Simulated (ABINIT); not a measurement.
## What self-consistency adds to GW gaps

Aim: the change of gap from eigenvalue and quasiparticle self-consistency over a set of crystals.

Gaps and energies not marked as measured are computed: ABINIT 10.8.3, plane waves, norm-conserving files.

### Step 1. Method

Loops that did not settle are left out of this table. Each loop was run until the gap settled to 0.01 to 0.02 eV. evGW0 updates the levels in G alone, evGW those in G and W, QSGW levels and orbitals. Where a scheme ran at other bands or cutoff, its change from its own G0W0 step is added to the G0W0 column.

One of the inputs, for BaS (Fm-3m):

```
acell 3*1.0 Angstrom
rprim 
  0.000000000000 3.193750000000 3.193750000000
  3.193750000000 0.000000000000 3.193750000000
  3.193750000000 3.193750000000 0.000000000000
ntypat 2
znucl 56 16
natom 2
typat 1 2
xred 
  0.000000000000 0.000000000000 0.000000000000
  0.500000000000 0.500000000000 0.500000000000
pp_dirpath "pseudos"
pseudos "Ba.upf, S.upf"
ecut 21
ngkpt 4 4 4
nshiftk 1
shiftk 0 0 0
kptopt 1
chksymbreak 0
istwfk *1
occopt 1
irdwfk 1
optdriver 4
nband 51
gwcalctyp 0
ecutsigx 21
symsigma 1
nkptgw 2
kptgw 
  0.0000000000 0.0000000000 0.0000000000
  0.5000000000 0.5000000000 0.0000000000
bdgw 
  6 12
  7 10
ecuteps 3.9
irdscr 1
ppmodel 1
indata_prefix "in"
outdata_prefix "out"
tmpdata_prefix "tmp"
```

### Step 2. The crystals

```tsv
crystal	space group	atoms	Å³/atom	start	mesh	bands	screening cutoff (eV)
BaS (Fm-3m)	Fm-3m	2	32.6	LDA	4×4×4	51	106.1
KI (Pm-3m)	Pm-3m	2	39.5	LDA	2×2×2	40	87.1
AlP (P6_3mc)	P6_3mc	4	20.5	LDA	3×3×2	55	87.1
LaAlH6 (R-3m)	R-3m	8	9.6	PBEsol	2×2×2	41	87.1
KBr (Fm-3m)	Fm-3m	2	35.9	LDA	4×4×4	95	130.6
SiC (P6_3mc)	P6_3mc	4	10.3	PBE	3×3×4	75	136.1
TlBr (Fm-3m)	Fm-3m	2	37.3	LDA	4×4×4	75	108.8
```

### Step 3. Gaps on the mesh

In eV.

```tsv
crystal	start	G0W0	evGW0	evGW	QSGW
BaS (Fm-3m)	1.95	3.39	3.62	4.03	3.95
KI (Pm-3m)	2.98	4.78	5.08	5.57	5.58
AlP (P6_3mc)	2.10	2.85	2.97	3.14	3.16
LaAlH6 (R-3m)	2.30	3.31	3.45	3.73	3.73
KBr (Fm-3m)	4.03	6.78	7.18	7.90	7.92
SiC (P6_3mc)	2.28	2.79	-	-	3.22
TlBr (Fm-3m)	1.96	3.66	-	-	4.30
```

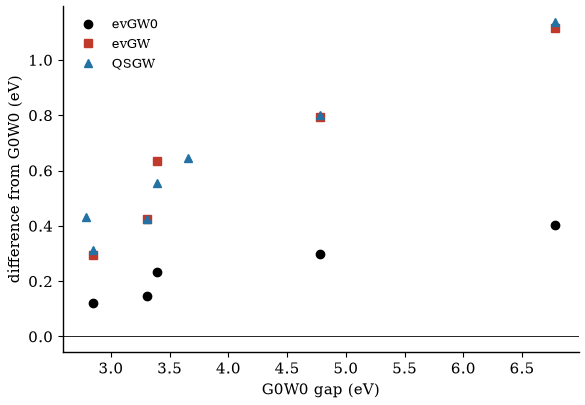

Each treatment against G0W0.

### Step 4. Differences

```tsv
treatment	crystals	mean change from G0W0 (eV)	least	most	mean change (% of the gap)
evGW0	5	+0.24	+0.12	+0.40	+6
evGW	5	+0.65	+0.29	+1.11	+15
QSGW	7	+0.62	+0.31	+1.14	+15
```

### Step 5. What came out

- crystals: 7
- nearest to G0W0: evGW0, +0.24 eV on average
- farthest from G0W0: evGW, +0.65 eV on average

Against G0W0 the mean changes are +0.24 eV (evGW0), +0.65 eV (evGW) and +0.62 eV (QSGW). Updating W usually weakens the screening, since the gap it sees is wider. Relative to its gap, TlBr (Fm-3m) responds most to QSGW: +0.64 eV on 3.66 eV. For evGW0 the change grows with the gap (correlation 0.96). For evGW the change grows with the gap (correlation 0.96). Vertex terms are left out. For BaS, KBr, KI, LaAlH6 and TlBr: the many-body steps are scalar-relativistic: spin-orbit coupling is not in them. In the updated screening the q = 0 part is built from Kohn-Sham bands under a rigid shift, the other q from the quasiparticle levels. For TlBr: where an edge is built on 6p states of lead, bismuth or thallium, scalar-relativistic gaps usually stand too wide, by a few tenths to over one eV.

Wall times in the study that this comes from, which may hold more runs than are used here (ABINIT), on shared hosts:

| run | level | formula | atoms | k-mesh | cutoff | bands | screening cutoff | frequencies | hardware | runs | wall time |
| --- | --- | --- | --- | --- | --- | --- | --- | --- | --- | --- | --- |
| SCF | LDA | TlBr | 2 | 6×6×6 | 34 Ha | – | – | – | 4 MPI ranks of Intel Xeon Platinum 8259CL at 2.50GHz (Skylake/Cascade Lake) | 1 | 44 s |
| bands | LDA | TlBr | 2 | – | 34 Ha | – | – | – | 4 MPI ranks of Intel Xeon Platinum 8259CL at 2.50GHz (Skylake/Cascade Lake) | 1 | 66 s |
| states at fixed density | LDA | TlBr | 2 | 4×4×4 | 34 Ha | 81 | – | – | 4 MPI ranks of Intel Xeon Platinum 8259CL at 2.50GHz (Skylake/Cascade Lake) | 1 | 53 s |
| screening | LDA | TlBr | 2 | 4×4×4 | 34 Ha | 75 | 4 Ha | plasmon pole | 4 MPI ranks of Intel Xeon Platinum 8259CL at 2.50GHz (Skylake/Cascade Lake) | 1 | 67 s |
| G0W0 self-energy | LDA | TlBr | 2 | 4×4×4 | 34 Ha | 75 | 4 Ha | plasmon pole | 4 MPI ranks of Intel Xeon Platinum 8259CL at 2.50GHz (Skylake/Cascade Lake) | 1 | 18 s |
| QSGW self-energy, one cycle | LDA | TlBr | 2 | 4×4×4 | 34 Ha | 75 | 4 Ha | plasmon pole | 4 MPI ranks of Intel Xeon Platinum 8259CL at 2.50GHz (Skylake/Cascade Lake) | 8 | 8 to 8.6 min each |
| screening, one cycle | LDA | TlBr | 2 | 4×4×4 | 34 Ha | 75 | 4 Ha | plasmon pole | 4 MPI ranks of Intel Xeon Platinum 8259CL at 2.50GHz (Skylake/Cascade Lake) | 14 | 14 to 63 s each |
| SCF | PBE | SiC | 4 | 6×6×4 | 37 Ha | – | – | – | 4 MPI ranks of Arm Neoverse V1 | 1 | 8 s |
| bands | PBE | SiC | 4 | – | 37 Ha | – | – | – | 4 MPI ranks of Arm Neoverse V1 | 1 | 13 s |
| states at fixed density | PBE | SiC | 4 | 3×3×4 | 37 Ha | 83 | – | – | 4 MPI ranks of Arm Neoverse V1 | 1 | 58 s |
| screening | PBE | SiC | 4 | 3×3×4 | 37 Ha | 75 | 5 Ha | plasmon pole | 4 MPI ranks of Arm Neoverse V1 | 1 | 9.1 s |
| G0W0 self-energy | PBE | SiC | 4 | 3×3×4 | 37 Ha | 75 | 5 Ha | plasmon pole | 4 MPI ranks of Arm Neoverse V1 | 1 | 5.8 s |
| QSGW self-energy, one cycle | PBE | SiC | 4 | 3×3×4 | 37 Ha | 75 | 5 Ha | plasmon pole | 4 MPI ranks of Arm Neoverse V1 | 6 | 67 s each |
| screening, one cycle | PBE | SiC | 4 | 3×3×4 | 37 Ha | 75 | 5 Ha | plasmon pole | 4 MPI ranks of Arm Neoverse V1 | 10 | 4.2 to 7.2 s each |
| SCF | LDA | KBr; AlP; KI | 2 to 4 | 6×6×4 to 6×6×6 | 18 Ha to 32 Ha | – | – | – | 4 MPI ranks of Arm Neoverse V2 | 3 | 6 to 9.8 s each |
| bands | LDA | KBr; AlP; KI | 2 to 4 | – | 18 Ha to 32 Ha | – | – | – | 4 MPI ranks of Arm Neoverse V2 | 3 | 9.1 to 19 s each |
| states at fixed density | LDA | KBr; AlP; KI | 2 to 4 | 2×2×2 to 4×4×4 | 18 Ha to 32 Ha | 44 to 91 | – | – | 4 MPI ranks of Arm Neoverse V2 | 3 | 6.1 to 13 s each |
| screening | LDA | KBr; AlP; KI | 2 to 4 | 2×2×2 to 4×4×4 | 18 Ha to 32 Ha | 40 to 83 | 3.2 Ha to 4 Ha | plasmon pole | 4 MPI ranks of Arm Neoverse V2 | 3 | 2.6 to 10 s each |
| G0W0 self-energy | LDA | KBr; AlP; KI | 2 to 4 | 2×2×2 to 4×4×4 | 18 Ha to 32 Ha | 40 to 83 | 3.2 Ha to 4 Ha | plasmon pole | 4 MPI ranks of Arm Neoverse V2 | 3 | 2.8 to 4.2 s each |
| QSGW self-energy, one cycle | LDA | KBr; KI | 2 | 2×2×2 to 4×4×4 | 32 Ha | 40 to 62 | 3.2 Ha to 4 Ha | plasmon pole | 4 MPI ranks of Arm Neoverse V2 | 14 | 5.3 to 85 s each |
| screening, one cycle | LDA | KBr; AlP; KI | 2 to 4 | 2×2×2 to 4×4×4 | 18 Ha to 32 Ha | 40 to 83 | 3.2 Ha to 4 Ha | plasmon pole | 4 MPI ranks of Arm Neoverse V2 | 29 | 2.2 to 8.8 s each |
| SCF | LDA | KBr; AlP | 2 to 4 | 6×6×4 to 6×6×6 | 18 Ha to 32 Ha | – | – | – | 4 MPI ranks of Arm Neoverse V1 | 2 | 8.2 to 9.2 s each |
| bands | LDA | KBr; AlP | 2 to 4 | – | 18 Ha to 32 Ha | – | – | – | 4 MPI ranks of Arm Neoverse V1 | 2 | 12 to 21 s each |
| states at fixed density | LDA | KBr; AlP | 2 to 4 | 3×3×2 to 4×4×4 | 18 Ha to 32 Ha | 63 to 103 | – | – | 4 MPI ranks of Arm Neoverse V1 | 2 | 18 to 31 s each |
| screening | LDA | KBr; AlP | 2 to 4 | 3×3×2 to 4×4×4 | 18 Ha to 32 Ha | 55 to 95 | 3.2 Ha to 4.8 Ha | plasmon pole | 4 MPI ranks of Arm Neoverse V1 | 2 | 4 to 22 s each |
| G0W0 self-energy | LDA | KBr; AlP | 2 to 4 | 3×3×2 to 4×4×4 | 18 Ha to 32 Ha | 55 to 95 | 3.2 Ha to 4.8 Ha | plasmon pole | 4 MPI ranks of Arm Neoverse V1 | 2 | 3.3 to 7.3 s each |
| evGW0 self-energy, one cycle | LDA | KBr | 2 | 4×4×4 | 32 Ha | 95 | 4.8 Ha | plasmon pole | 4 MPI ranks of Arm Neoverse V1 | 3 | 3.2 min each |
| screening, one cycle | LDA | KBr; AlP | 2 to 4 | 3×3×2 to 4×4×4 | 18 Ha to 32 Ha | 55 to 95 | 3.2 Ha to 4.8 Ha | plasmon pole | 4 MPI ranks of Arm Neoverse V1 | 10 | 3 to 19 s each |
| evGW self-energy, one cycle | LDA | KBr | 2 | 4×4×4 | 32 Ha | 95 | 4.8 Ha | plasmon pole | 4 MPI ranks of Arm Neoverse V1 | 3 | 3.2 min each |
| SCF | PBEsol | LaAlH6 | 8 | 6×6×6 | 50 Ha | – | – | – | 4 MPI ranks of Intel Xeon Platinum 8223CL at 3.00GHz (Skylake/Cascade Lake) | 1 | 2.4 min |
| states at fixed density | PBEsol | LaAlH6 | 8 | 2×2×2 | 50 Ha | 67 | – | – | 4 MPI ranks of Intel Xeon Platinum 8223CL at 3.00GHz (Skylake/Cascade Lake) | 1 | 27 s |
| screening | PBEsol | LaAlH6 | 8 | 2×2×2 | 50 Ha | 61 | 3.9 Ha | plasmon pole | 4 MPI ranks of Intel Xeon Platinum 8223CL at 3.00GHz (Skylake/Cascade Lake) | 1 | 11 s |
| G0W0 self-energy | PBEsol | LaAlH6 | 8 | 2×2×2 | 50 Ha | 61 | 3.9 Ha | plasmon pole | 4 MPI ranks of Intel Xeon Platinum 8223CL at 3.00GHz (Skylake/Cascade Lake) | 1 | 8.2 s |
| evGW0 self-energy, one cycle | PBEsol | LaAlH6 | 8 | 2×2×2 | 50 Ha | 61 | 3.9 Ha | plasmon pole | 4 MPI ranks of Intel Xeon Platinum 8223CL at 3.00GHz (Skylake/Cascade Lake) | 3 | 22 to 29 s each |
| screening, one cycle | PBEsol | LaAlH6 | 8 | 2×2×2 | 50 Ha | 61 | 3.9 Ha | plasmon pole | 4 MPI ranks of Intel Xeon Platinum 8223CL at 3.00GHz (Skylake/Cascade Lake) | 6 | 6.1 to 9.4 s each |
| evGW self-energy, one cycle | PBEsol | LaAlH6 | 8 | 2×2×2 | 50 Ha | 61 | 3.9 Ha | plasmon pole | 4 MPI ranks of Intel Xeon Platinum 8223CL at 3.00GHz (Skylake/Cascade Lake) | 3 | 23 to 29 s each |
| SCF | PBEsol | LaAlH6 | 8 | 6×6×6 | 50 Ha | – | – | – | 4 MPI ranks of Arm Neoverse V2 | 1 | 99 s |
| states at fixed density | PBEsol | LaAlH6 | 8 | 2×2×2 | 50 Ha | 45 | – | – | 4 MPI ranks of Arm Neoverse V2 | 1 | 12 s |
| screening | PBEsol | LaAlH6 | 8 | 2×2×2 | 50 Ha | 41 | 3.2 Ha | plasmon pole | 4 MPI ranks of Arm Neoverse V2 | 1 | 5.1 s |
| G0W0 self-energy | PBEsol | LaAlH6 | 8 | 2×2×2 | 50 Ha | 41 | 3.2 Ha | plasmon pole | 4 MPI ranks of Arm Neoverse V2 | 1 | 3.9 s |
| QSGW self-energy, one cycle | PBEsol | LaAlH6 | 8 | 2×2×2 | 50 Ha | 41 | 3.2 Ha | plasmon pole | 4 MPI ranks of Arm Neoverse V2 | 3 | 8.3 to 8.6 s each |
| screening, one cycle | PBEsol | LaAlH6 | 8 | 2×2×2 | 50 Ha | 41 | 3.2 Ha | plasmon pole | 4 MPI ranks of Arm Neoverse V2 | 4 | 3.1 to 4.7 s each |
| evGW0 self-energy, one cycle | LDA | AlP | 4 | 3×3×2 | 18 Ha | 83 | 3.9 Ha | plasmon pole | 4 MPI ranks of Arm Neoverse V2 | 4 | 40 s each |
| evGW self-energy, one cycle | LDA | AlP | 4 | 3×3×2 | 18 Ha | 83 | 3.9 Ha | plasmon pole | 4 MPI ranks of Arm Neoverse V2 | 3 | 40 s each |
| QSGW self-energy, one cycle | LDA | AlP | 4 | 3×3×2 | 18 Ha | 55 | 3.2 Ha | plasmon pole | 4 MPI ranks of Arm Neoverse V1 | 3 | 17 to 18 s each |
| SCF | LDA | KI; BaS | 2 | 6×6×6 | 21 Ha to 32 Ha | – | – | – | 4 MPI ranks of Arm Neoverse N1 | 3 | 8.4 to 19 s each |
| bands | LDA | KI; BaS | 2 | – | 21 Ha to 32 Ha | – | – | – | 4 MPI ranks of Arm Neoverse N1 | 3 | 13 to 38 s each |
| states at fixed density | LDA | KI; BaS | 2 | 2×2×2 to 4×4×4 | 21 Ha to 32 Ha | 38 to 66 | – | – | 4 MPI ranks of Arm Neoverse N1 | 3 | 12 to 29 s each |
| screening | LDA | KI; BaS | 2 | 2×2×2 to 4×4×4 | 21 Ha to 32 Ha | 34 to 60 | 3.2 Ha to 3.9 Ha | plasmon pole | 4 MPI ranks of Arm Neoverse N1 | 3 | 5.9 to 16 s each |
| G0W0 self-energy | LDA | KI; BaS | 2 | 2×2×2 to 4×4×4 | 21 Ha to 32 Ha | 34 to 60 | 3.2 Ha to 3.9 Ha | plasmon pole | 4 MPI ranks of Arm Neoverse N1 | 3 | 6.5 to 7.3 s each |
| evGW0 self-energy, one cycle | LDA | KI; BaS | 2 | 2×2×2 to 4×4×4 | 21 Ha to 32 Ha | 51 to 60 | 3.9 Ha | plasmon pole | 4 MPI ranks of Arm Neoverse N1 | 7 | 19 to 83 s each |
| screening, one cycle | LDA | KI; BaS | 2 | 2×2×2 to 4×4×4 | 21 Ha to 32 Ha | 34 to 60 | 3.2 Ha to 3.9 Ha | plasmon pole | 4 MPI ranks of Arm Neoverse N1 | 26 | 4.5 to 15 s each |
| evGW self-energy, one cycle | LDA | KI; BaS | 2 | 2×2×2 to 4×4×4 | 21 Ha to 32 Ha | 51 to 60 | 3.9 Ha | plasmon pole | 4 MPI ranks of Arm Neoverse N1 | 7 | 19 to 83 s each |
| QSGW self-energy, one cycle | LDA | BaS | 2 | 4×4×4 | 21 Ha | 34 | 3.2 Ha | plasmon pole | 4 MPI ranks of Arm Neoverse N1 | 7 | 1.8 to 2.1 min each |

Each time is that of one step. Some steps read the files of earlier runs, which need not all be listed here.

[Logs are printed without paths, hosts, clocks, repeated set-up lines and the standing remarks that a program may print on its own settings, such as how far it seeks lower states.]

[Left out beforehand: crystals with runaway screening, known faults of the files or negative or very small gaps, and measured values struck by readers.]

[Hosts, paths, dates, database ids (printed as entryN), source tags and the programs' standing remarks are cut or masked in the printed files.]
